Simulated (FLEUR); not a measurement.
## C: 7 runs along one coordinate

System: C (4 atoms in the cell).
Method: Kohn-Sham DFT of a periodic cell, PBE, all-electron, no spin polarisation (FLEUR MaX-R8.1 (later development tree)).

The 7 runs differ only in the geometry, by an even scaling of the cell at fixed fractional positions. The structure derives from an entry of the Crystallography Open Database.

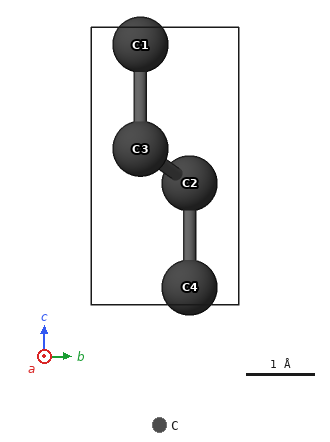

Figure 1. The structure of run 4 (ball-and-stick view of the cell of the calculation, along the a axis; atoms are numbered from 1 in the order of the input).

## Input of run 4
```
<?xml version="1.0" encoding="UTF-8" standalone="no"?>
<fleurInput fleurInputVersion="0.39">
   <comment>
      C                                                                                                   
   </comment>
   <calculationSetup>
      <cutoffs Kmax="5.34" Gmax="16.6" GmaxXC="16.6" numbands="0"/>
      <scfLoop itmax="60" minDistance="0.00001" maxIterBroyd="15" imix="Anderson" alpha="0.05" precondParam="0.0" spinf="2.0" sdNocoIR="T"/>
      <coreElectrons ctail="T" frcor="F" kcrel="0" coretail_lmax="0"/>
      <xcFunctional name="pbe" relativisticCorrections="F"/>
      <magnetism jspins="1"/>
      <soc l_soc="F" theta="0.0" phi="0.0" spav="F"/>
      <expertModes spex="0" secvar="F"/>
      <geometryOptimization l_f="T" forcealpha="1.0" forcemix="BFGS" epsdisp="0.0005" epsforce="0.0002"/>
      <ldaU l_linMix="F" mixParam="0.05" spinf="1.0"/>
   </calculationSetup>
   <cell>
      <bzIntegration valenceElectrons="16.0" mode="hist" fermiSmearingEnergy="0.00183747">
         <kPointListSelection listName="default-1"/>
         <!-- k-points included here -->
         <xi:include xmlns:xi="http://www.w3.org/2001/XInclude" href="kpts.xml"> </xi:include>
      </bzIntegration>
      <!-- symmetry operations included here -->
      <xi:include xmlns:xi="http://www.w3.org/2001/XInclude" href="sym.xml"> </xi:include>
      <bulkLattice scale="1.0">
         <bravaisMatrix>
            <row-1>    4.7660782588536597     0.0000000000000000     0.0000000000000000</row-1>
            <row-2>   -2.3830391294268298     4.1275448486208255     0.0000000000000000</row-2>
            <row-3>    0.0000000000000000     0.0000000000000000     7.7830260167775593</row-3>
         </bravaisMatrix>
      </bulkLattice>
   </cell>
   <atomSpecies>
      <species name="Carbon (C)" element="C" atomicNumber="6">
         <mtSphere radius="1.31" gridPoints="447" logIncrement="0.023"/>
         <atomicCutoffs lmax="8" lnonsphr="6"/>
         <electronConfig flipSpins="F">
            <coreConfig>(1s1/2)</coreConfig>
            <valenceConfig>(2s1/2) (2p1/2) (2p3/2)</valenceConfig>
            <stateOccupation state="(2p1/2)" spinUp="0.333333" spinDown="0.333333"/>
            <stateOccupation state="(2p3/2)" spinUp="0.666667" spinDown="0.666667"/>
         </electronConfig>
         <energyParameters s="2" p="2" d="3" f="4"/>
         <lo type="SCLO" l="0" n="2" eDeriv="2"/>
         <lo type="SCLO" l="1" n="2" eDeriv="2"/>
         <lo type="SCLO" l="2" n="3" eDeriv="2"/>
      </species>
   </atomSpecies>
   <atomGroups>
      <atomGroup species="Carbon (C)">
         <relPos label="                   1">-1.000/3.000 1.000/3.000 -1.000/16.000</relPos>
         <relPos label="                   2">1.000/3.000 -1.000/3.000 7.000/16.000</relPos>
         <relPos label="                   3">-1.000/3.000 1.000/3.000 -7.000/16.000</relPos>
         <relPos label="                   4">1.000/3.000 -1.000/3.000 1.000/16.000</relPos>
         <force calculate="T" relaxXYZ="TTT"/>
      </atomGroup>
   </atomGroups>
   <output dos="F" band="F" slice="F">
      <checks vchk="F" cdinf="F"/>
      <bandDOS minEnergy="-.5*Htr" maxEnergy="0.5*Htr" sigma="0.015" storeEVData="T"/>
      <vacuumDOS vacdos="F" integ="F" star="F" nstars="0" locx1="0.0" locy1="0.0" locx2="0.0" locy2="0.0" nstm="0" tworkf="0.0"/>
      <unfoldingBand unfoldBand="F" supercellX="1" supercellY="1" supercellZ="1"/>
      <plotting iplot="0" polar="F">
         <plot TwoD="T" vec1="  1.0  0.0  0.0" vec2="  0.0  1.0  0.0" vec3="  0.0  0.0  1.0" zero="  0.0  0.0  0.0" file="plot"/>
      </plotting>
      <chargeDensitySlicing numkpt="0" minEigenval="0.0" maxEigenval="0.0" nnne="0" pallst="F"/>
      <specialOutput eonly="F"/>
      <moessbauerParams electricFieldGradient="T" isomerShift="T" coreHyperfine="T" valenceHyperfine="T"/>
      <magneticCircularDichroism mcd="F" energyLo="-10.0" energyUp="0.0"/>
   </output>
  <!-- We include the file relax.xml here to enable relaxations (see documentation) -->
  <xi:include xmlns:xi="http://www.w3.org/2001/XInclude" href="relax.xml"> <xi:fallback/> </xi:include>
</fleurInput>
```

Command:
```bash
inpgen -f crystal.txt -profile fastHighL; fleur_MPI
```

Run 3 has the same physical settings and fractional positions; its lattice vectors (Å) are:
```
   2.505173    0.000000    0.000000
  -1.252586    2.169543    0.000000
   0.000000    0.000000    4.090958
```

## Results, with one run withheld

| run | volume per atom (Å³) | free energy per atom, from the lowest run given (meV) | gap on the mesh (eV) |
| --- | --- | --- | --- |
| 1 | 5.332 | 38.13 | 3.17 |
| 2 | 5.445 | 18.04 | 3.24 |
| 3 | 5.559 | ? | ? |
| 4 | 5.672 | 0.00 | 3.38 |
| 5 | 5.786 | 0.80 | 3.44 |
| 6 | 5.899 | 7.35 | 3.50 |
| 7 | 6.012 | 19.10 | 3.55 |

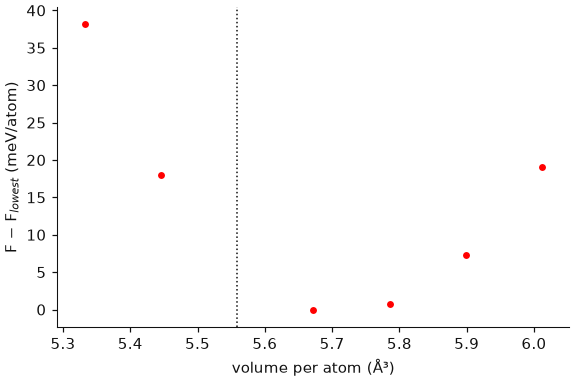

Figure 2. Free energy per atom of the runs given; the dotted line marks run 3.

Fit the runs given and predict run 3.

A cubic polynomial in V^(−2/3) (the Birch–Murnaghan form), fitted to the 6 runs given, misses them by at most 0.01 meV per atom. With x = V^(−2/3) − 0.31403 Å⁻², it reads F = −0.1931 + 402.91 x + 1.7793e+05 x² − 63197 x³ (meV per atom). At run 3 it gives 5.49 meV per atom, and the run itself gives 5.57. The fit has its minimum at 5.713 Å³ per atom, where V d²F/dV² gives 435 GPa. Cell shape and fractional positions are held, so this is the stiffness under even scaling; the relaxed bulk modulus wasn't computed. The gap on the mesh goes, without turning, from 3.17 eV in run 1 to 3.55 eV in run 7; run 3 has 3.31 eV. These are gaps of this functional on this mesh, which can miss the band edges; they aren't the measured gap.

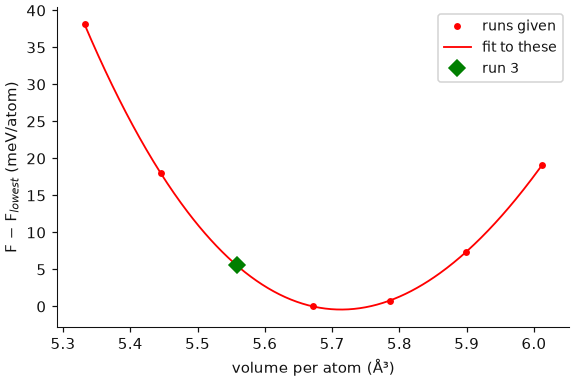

Figure 3. The fit and the withheld run.

## Output (run 3)
```
Welcome to FLEUR        (www.flapw.de)
      MaX-Release 8.1          (www.max-centre.eu)

 ========== k-point set info ==========
 Selected k-point list: default-1
 k-point list type: mesh
 12 x 12 x 7
 Number of k points: 76

 ------------Calculation Setup---------------------------
 Number of MPI-tasks      :            1
 Number of PE/node        :            1
 Number of OMP-threads    :            1
 Most efficient MPI parallelization for:
           1           2           4          19          38          76
 Additional eigenvalue parallelization possible
 Number of basis functions:          456
 Approximate size of matrices (H+S) per k-point:         0.003 GB
 --------------------------------------------------------

 Iteration:     1   Distance:      26.22311059 me/bohr^3

 Iteration:     2   Distance:      24.70276113 me/bohr^3

 Iteration:     3   Distance:       3.73623485 me/bohr^3

 Iteration:     4   Distance:       1.99249495 me/bohr^3

 Iteration:     5   Distance:       0.26059091 me/bohr^3

 Iteration:     6   Distance:       0.17654632 me/bohr^3

 Iteration:     7   Distance:       0.02759800 me/bohr^3

 Iteration:     8   Distance:       0.00476677 me/bohr^3

 Iteration:     9   Distance:       0.00122432 me/bohr^3

 Iteration:    10   Distance:       0.00021295 me/bohr^3

 Iteration:    11   Distance:       0.00017935 me/bohr^3

 Iteration:    12   Distance:       0.00001498 me/bohr^3

 Iteration:    13   Distance:       0.00000050 me/bohr^3

 ********************************************************************
 Run finished successfully
 Stop message:
   all done
 ********************************************************************
```

Wall times with 4 atoms in the input: PBE equation of state (6 runs), 38 to 50 s each; PBE single point, 60 s. They ran on one thread of Arm Neoverse V2. Each time covers all that its run computed. The hosts were shared, so the times are rough.
